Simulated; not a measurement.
# How the atoms sit in SrBr₂

SrBr₂ (space group Pnma, No. 62); a = 11.228 Å, b = 4.685 Å and c = 7.701 Å. This is the relaxed structure, by PBEsol.

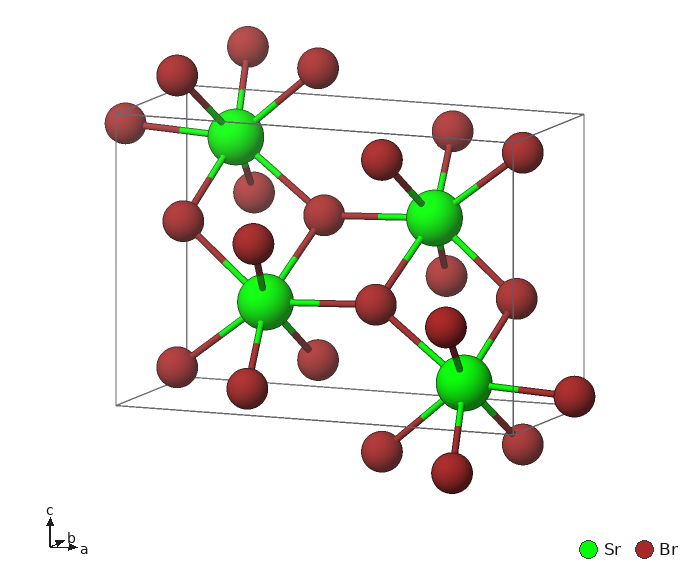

Thin lines mark the conventional cell. Atoms beyond the cell are drawn where they complete the neighbours of those inside.

Each Sr has seven Br neighbours, 3.04–3.13 Å away. Taken together, the bonds run through the whole crystal in three dimensions.

The conventional cell holds 4 formula units in 405.1 Å³, which makes a density of 4.06 g/cm³. The run says nothing on whether this crystal structure is the stable one.

Run time: 46 s on 4 threads of Arm Neoverse V1, shared host (cell relaxation, PBEsol, SrBr2, 12 atoms, k-mesh 3×6×4, cutoff 420 eV).
